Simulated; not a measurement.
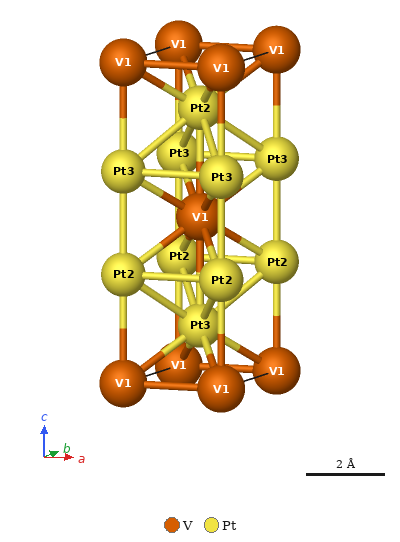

Figure 1. The structure as given in the input (ball-and-stick view of the cell 2 times as large as that of the calculation, set on its symmetry axes, seen slightly off an axis; atoms are numbered from 1 in the order of the input). An atom can appear more than once, as a periodic image.

VPt₂: single-point calculation

System: VPt₂ (Immm, 3 atoms in the cell).
Method: DFT PBE, scalar-relativistic, plane waves, PAW, spin-polarised.

The structure derives from an entry of the Crystallography Open Database. It belongs to a series of runs on one base structure; here: bands on a fine mesh, Fermi surface. Figures and captions count atoms from 1; the log counts them from 0 in places.

## What the program printed
```
Warning: checkpoint.read: basis.fft_grid_basis: the saved state records [[1, 0, 1], [0, 1, 1], [0, 0, 1]]; without it this run's FFT boxes would lie on [[1, 0, 0], [0, 1, 0], [0, 0, 1]]; this run lays them on the saved basis, on which the saved density and orbitals are stored
Engine: dft, aarch64-unknown-linux-gnu
Pseudopotentials: kind: paw
Pseudopotential: V, paw, valence charge 13, recommended cutoff 420 eV (normal), V.paw
Pseudopotential: Pt, paw, valence charge 18, recommended cutoff 420 eV (normal), Pt.paw
Functional definition: PBE
  parameter kappa = 0.804
  parameter beta = 0.06672455060314922
  exchange = pbe_x(kappa = kappa, mu = beta*pi^2/3)
  correlation = pbe_c(beta = beta)
Crystal: 3 atoms, lattice volume = 43.171 Å³
Basis set: ecut = 420 eV, 843 PW (Γ), FFT grids on a1+a3, a2+a3, a3, exchange–correlation on 54×40×64 points (8 copies of the dense FFT grid, shifted against one another)
Bands: 30, of which v1, the nominal top of the filled ones, is band 25 counted from 1 (24 counted from 0)
Symmetry: 8 space group operations
Space group: Immm (ITA 71), of the structure as read, at distance tolerance 3.5e-5 Å
Magnetic group: BNS 71.533 (UNI 631), of the structure as read, at distance tolerance 3.5e-5 Å
k-points: 621 of 4096
Non-local potential: V, projectors of the file, l = 0: 3, l = 1: 2, l = 2: 3, l = 3: 1
Non-local potential: Pt, projectors of the file, l = 0: 3, l = 1: 2, l = 2: 2, l = 3: 1
PAW form: soft (Blöchl's): semilocal exchange-correlation on the pseudo side does not see the compensation charge
PAW one-centre angular grid: V, 590 points (default); XC on 64 Gauss nodes
PAW one-centre angular grid: Pt, 590 points (default); XC on 64 Gauss nodes
Initial density: read from a saved state, or passed on in memory by an earlier SCF of this step, an earlier step, the calling program or the single point that the run made first
Starting moments: Σ|m| = 0.05 μB on 1 of 3 sites; this step starts from the density that it was given
Initial wavefunctions: pseudopotential atomic-orbital guess
Functional: x = pbe(κ = 0.804, μ = 0.2195149727645171), c = pbe(β = 0.06672455060314922)
iter 1 solved again at ethr=1.95e-8 eV; its pass at ethr=3.10e-3 eV (dr2=9.54e-6 eV) is discarded
SCF iter   1: F=—  HF=-27960.089875 eV  |F-HF|=—  |Δ(HF+E_count)|=         —  Δρ=3.96e-7 (↑3.96e-7 ↓3.75e-7)  dr2=1.42e-10  dr2_m=5.58e-13  M=-0.000 μB ∫|m|=0.000 μB  β_m=0.30  ethr=1.95e-8  ⟨swp⟩=3.1  Hψ=222506  notcnv=0
eigensolver tolerance schedule: the retry pair's looser diagonalisation over-reported the residual by 67089.92 of it (diagonalisation noise at 0.73 of the residual, at the tolerance the schedule requests for it); recorded, not acted on — ethr = c·dr2/N_el stays at c = 1.0e-1
preconditioner: auto → Kerker (q_TF=auto, 2.786 Å⁻¹)  [metal: Δε(μ)=0.002 eV  Ē_g=5.805 eV  σ=0.050 eV  W_gap=0.02  n_scr=10 (ndim 8)  ℏωp=28.3 eV  f_vac=0.000  D(μ)=2.43/eV (n_scr^D=20)]
spin=Collinear: Kerker preconditioning applied to the charge; magnetization (m = ρ↑ − ρ↓) channel mixes plain (no charge-response kernel on spin).
SCF iter   2: F=—  HF=-27960.089874 eV  |F-HF|=—  |Δ(HF+E_count)|=   4.07e-7  Δρ=2.37e-7 (↑2.15e-7 ↓2.37e-7)  dr2=8.15e-11  dr2_m=5.37e-13  M=-0.000 μB ∫|m|=0.000 μB  β_m=0.39  ethr=1.00e-12  ⟨swp⟩=3.2  Hψ=85013  notcnv=0
SCF iter   3: F=—  HF=-27960.089874 eV  |F-HF|=—  |Δ(HF+E_count)|=    0.00e0  Δρ=1.69e-7 (↑1.69e-7 ↓1.55e-7)  dr2=4.15e-11  dr2_m=4.77e-13  M=-0.000 μB ∫|m|=0.000 μB  β_m=0.61  ethr=1.00e-12  ⟨swp⟩=1.0  Hψ=37260  notcnv=0
SCF iter   4: F=—  HF=-27960.089874 eV  |F-HF|=—  |Δ(HF+E_count)|=    0.00e0  Δρ=1.11e-7 (↑8.47e-8 ↓1.11e-7)  dr2=2.19e-11  dr2_m=3.63e-13  M=-0.000 μB ∫|m|=0.000 μB  β_m=0.66  ethr=1.00e-12  ⟨swp⟩=1.0  Hψ=37260  notcnv=0
SCF iter   5: F=-27960.089874 eV  HF=-27960.089874 eV  |F-HF|=3.64e-12  |Δ(HF+E_count)|=  7.28e-12  Δρ=3.90e-8 (↑3.90e-8 ↓3.02e-8)  dr2=7.82e-13  dr2_m=2.32e-13  M=-0.000 μB ∫|m|=0.000 μB  ethr=1.00e-12  ⟨swp⟩=3.4  Hψ=130255  notcnv=0
WARN: the starting moments were not kept: the SCF closed with an absolute magnetisation of 3.0e-6 μB, where they sum to 0.05 μB in size (1 site). That is at most 0.1 of that sum. Measured as dr2_m measures the in/out step, that magnetisation stands 5.6e-12 eV from none, at or under the dr2_threshold of 1.0e-11 eV: it is no larger than a step whose dr2_m would equal this threshold. The system may hold no moment; this SCF shows only that its start led to no more than that. This SCF took its magnetisation from a saved state (the deck's checkpoint.read, a session's seed or a resume), or from the single point or search that the run made first, and not from the starting moments. Where the run's atoms have moved since that state, how it is taken is a key of its own (checkpoint.density_extrapolation: follow_atoms, where typed, takes the whole of its magnetisation to them with its atoms, but for some exceptions; the density_extrapolation keyword of a session's seed is the same key). To be rid of a resumed run's state, run its deck in a fresh run directory. To be rid of the state of a single point that the run made first, give starting moments in the input or, where a deck that gives them still makes one, type scf.lower_state_search: off. To try another start, run it without that state.
SCF 1 converged in 5 iterations: F = -27960.089874 eV  dr2 = 7.82e-13
  greatest PAW one-centre occupation: 1.000 electrons in one spin orbital (limit 2), on the Pt atom at site 2 (counted from 0), in its partial waves of l = 0
```

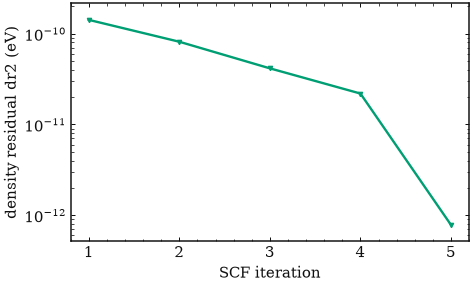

Figure 2. Convergence of the self-consistent field: density residual dr2 against the SCF iteration. The residual falls at every step.

```
NSCF: frozen V_eff on 2471 k-points
SCF converged after 5 iterations
Magnetization: -0.0000 μB (24.5000 up, 24.5000 down)
Absolute magnetization: 0.0000 μB (∫|ρ↑−ρ↓|, with the PAW one-centre terms)
Spin contamination: 0.0000 ħ² per cell (⟨S²⟩ above its minimum at these occupations)
Per-site moments (μB) at R_I (Å): [(-2.4333399381104255e-6, 1.1113233404217602), (5.935749620189009e-8, 1.106521069178795), (5.935749618901628e-8, 1.106521069178795)]
Free energy (F): -27960.089874 eV
Harris-Foulkes:  -27960.089874 eV  (|F-HF|=3.64e-12)
Internal energy: -27960.086833 eV  (E = F + TS)
E sigma→0 (E₀):  -27960.088354 eV
Entropy (-TS):   -0.003041 eV (-1.014 meV/atom)
Fermi energy:    21.868657 eV
--- Per-component energies (eV) ---
  E_band       = -409.584879
  E_kinetic    = 1613.449160
  E_local      = -3843.798954  (includes V_loc(G=0)·N_el)
  E_nonlocal   = 350.242326
  E_hartree    = 1509.123297
  E_xc         = -656.416768
  E_vxc        = -774.278007  (∫ρ·V_xc dr)
  E_paw        = -20019.488364  (= ΣΔE_a)
  E_vpaw       = -773.446587  (= ΣTr[D̂ρ^β])
  E_aug_tail   = 0.000625  (compensation charges beyond the density's cutoff)
  E_ewald      = -6913.198155
  E_smearing   = -0.003041  (= −TS)
  E_closure    = -0.000000  (closes the sum)
  Σ components = -27960.089874   (vs F -27960.089874, Δ=0.00e0)
--- Forces (eV/Å), atoms counted from 1 ---
  atom   1  V      0.00000000     0.00000000     0.00000000
  atom   2  Pt     0.00000000     0.00000000     0.00199462
  atom   3  Pt     0.00000000     0.00000000    -0.00199462
  max |Σ_I F_I| component: 0.00e0 eV/Å
--- Stress (GPa, compression-positive) ---
        5.616099       0.000000       0.000000
        0.000000       5.633208       0.000000
        0.000000       0.000000       5.636962
  P = ⅓ Tr σ = 5.6288 GPa (56.288 kbar)
--- Band table (eV; the first three rows and the last of 1242) ---
  k-point 0 ↑: bands = ["-76.8642", "-76.8330", "-42.7549", "-31.1910", "-31.1811", "-30.9922", "-30.9753", "-30.9058", "-30.9028", "-16.6298", "-16.5941", "-16.2993", "12.1829", "15.6363", "16.7007", "16.7836", "17.6336", "17.8189", "18.2297", "18.6743", "19.8852", "20.0256", "20.3180", "20.9608", "21.0175", "21.8961", "22.8887", "23.4852", "26.5742", "26.8517"]
  k-point 1 ↑: bands = ["-76.8633", "-76.8329", "-42.7531", "-31.1905", "-31.1776", "-30.9931", "-30.9876", "-30.9185", "-30.9002", "-16.6279", "-16.5932", "-16.3145", "12.3443", "15.7570", "16.7344", "16.8450", "17.5475", "17.8176", "18.0724", "18.7100", "19.7851", "19.8999", "20.3645", "20.4553", "21.6417", "21.9225", "22.8642", "23.5265", "26.7904", "26.9791"]
  k-point 2 ↑: bands = ["-76.8605", "-76.8325", "-42.7479", "-31.1891", "-31.1680", "-31.0194", "-30.9974", "-30.9528", "-30.8956", "-16.6227", "-16.5905", "-16.3576", "12.8098", "16.0995", "16.8287", "16.9586", "17.2793", "17.7704", "17.8980", "18.6683", "19.4133", "19.6547", "20.2057", "20.7308", "21.9841", "22.0360", "22.8348", "23.5577", "27.3651", "27.3849"]
  k-point 620 ↓: bands = ["-76.8553", "-76.8420", "-42.7554", "-31.2004", "-31.0803", "-31.0130", "-30.9907", "-30.9725", "-30.8904", "-16.6350", "-16.5929", "-16.2988", "14.0229", "14.8267", "15.3677", "16.0153", "16.8159", "17.9431", "19.0461", "19.1139", "19.1386", "20.2102", "20.6776", "21.0280", "21.5094", "23.2827", "23.4150", "23.4773", "23.8131", "24.3307"]
--- Löwdin populations: 3 sites ---
  site symbol       q [e]    m [muB]
     0      V     12.6771    -0.0000
     1     Pt     17.9112     0.0000
     2     Pt     17.9112     0.0000
  spilling = 0.010213 (of n_electrons = 49.000000)
--- Fermi surface from the table of eigenstates, both spin states counted (twice the sheets' area in a run without spin) ---
  How far the three rows differ hints at the mesh's error and does not bound it.
  reading                E - E_F (eV)   area (Å⁻²)  resistivity times mean free path along x, y, z (Ω·m²), under one mean free path over the surface
  by tetrahedra                0.0004       36.312  4.7115e-16  9.7073e-16  2.4347e-15
  by the states' slopes        0.0011       35.802  4.7819e-16  9.8663e-16  2.4481e-15
  on every second point       -0.0011       35.865  4.7602e-16  9.8401e-16  2.4849e-15
```

## File populations.tsv
```
# site	symbol	l	j	q_up	q_dn
# orbitals = lowdin
# n_electrons = 49.000000
# spilling = 0.010213
0	V	0_3S	-	0.995117	0.995117
0	V	0_4S	-	0.398442	0.398442
0	V	1_3P	-	2.998150	2.998150
0	V	2_3D	-	1.946854	1.946857
1	Pt	0_5S	-	0.988703	0.988703
1	Pt	0_6S	-	0.521745	0.521745
1	Pt	1_5P	-	2.997525	2.997525
1	Pt	2_5D	-	4.447639	4.447639
2	Pt	0_5S	-	0.988703	0.988703
2	Pt	0_6S	-	0.521745	0.521745
2	Pt	1_5P	-	2.997525	2.997525
2	Pt	2_5D	-	4.447639	4.447639
```

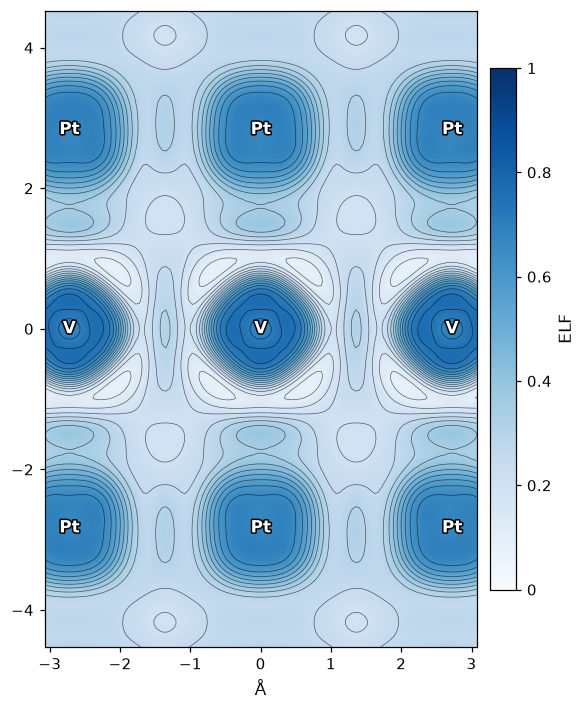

Figure 3. Electron localisation function on the (010) plane of the conventional cell. Atoms in the plane: V and Pt. V–V (2.72 Å): the ELF is about 0.30 at the midpoint (no shared electron pair). Pt–Pt (2.72 Å): the ELF is about 0.30 at the midpoint (no shared electron pair). V–Pt (2.83 Å): the ELF is about 0.35 at the midpoint (no shared electron pair). The strong features right at V and Pt lie inside the PAW spheres (semicore, d or f shells) and say nothing about bonding. Core electrons are frozen (PAW), so the fields are smoothed inside the atomic spheres.

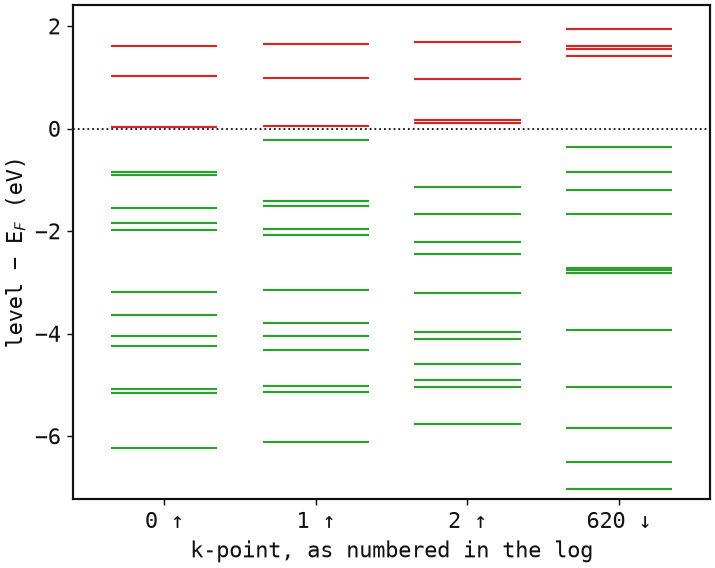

Figure 4. Kohn–Sham levels near the Fermi level (dotted) at the few k-points that the log prints; levels within 0.02 eV of each other stand side by side. The system is metallic on the full mesh.

This output came from the following input.

## Input
```yaml
crystal:
  lattice:
    - [-1.3613033726, 1.8990002885, 4.1749972143]
    - [1.3613033726, -1.8990002885, 4.1749972143]
    - [1.3613033726, 1.8990002885, -4.1749972143]
  atoms:
    - { symbol: V, position: [0.0, 0.0, 0.0], spin: 0.05 }
    - { symbol: Pt, position: [0.3393726282, 0.3393726282, 0.0] }
    - { symbol: Pt, position: [0.6606273718, 0.6606273718, 0.0] }
basis:
  ecutwfc: 420
  ecutrho_ratio: 4
kpoints:
  mp_grid: { grid: [16, 16, 16] }
hamiltonian:
  xc: pbe
scf:
  occupations: { method: gaussian, width: 0.05 }
  lower_state_search: "off"
output:
  forces: true
  stress: true
  eigenvalues: true
  populations: true
  eigenstates:
    nscf_kmesh: { grid: [26, 26, 26] }
    de_dk: true
    e_range: [-2.5, 2.5]
  write_density: true
  write_potential: true
  elf: true
  volumetric_format: npy
magnetization:
  spin_polarized: true
checkpoint:
  read: start.run
  write: ck
  compress: false
  write_wavefunctions: false
  write_every: 100000
```

Launch command:
```bash
dft run input.yaml --threads 4 --pin off --max-ram 9216MiB --backend cpu --events-out ev --progress --plain --runs-dir out
```

## Key numbers

| quantity | value |
| --- | --- |
| outcome | converged |
| space group (tolerance 0.01 Å) | Immm (71) |
| electrons treated | 49 |
| free energy | −27960.0899 eV |
| Fermi energy | 21.869 eV |
| gap on the k-point mesh | none (metallic) |
| net moment of the cell | 0.00 μB |
| integrated absolute moment | 0.00 μB |
| pressure | 5.63 GPa |
| largest force (length of the vector) | 0.002 eV/Å |
| hardware | 4 threads of Arm Neoverse V1, 112 GiB of memory available, shared host |
| wall time | 80 s (CPU time 5.2 min) |
| peak memory | 3.2 GiB |

## Remarks

The program warns: some starting moments were not kept; the state was not tested for a lower one. Spin–orbit coupling is left out, which matters for Pt. The cell is under a pressure of 5.6 GPa at this level, so it is not at its equilibrium volume.
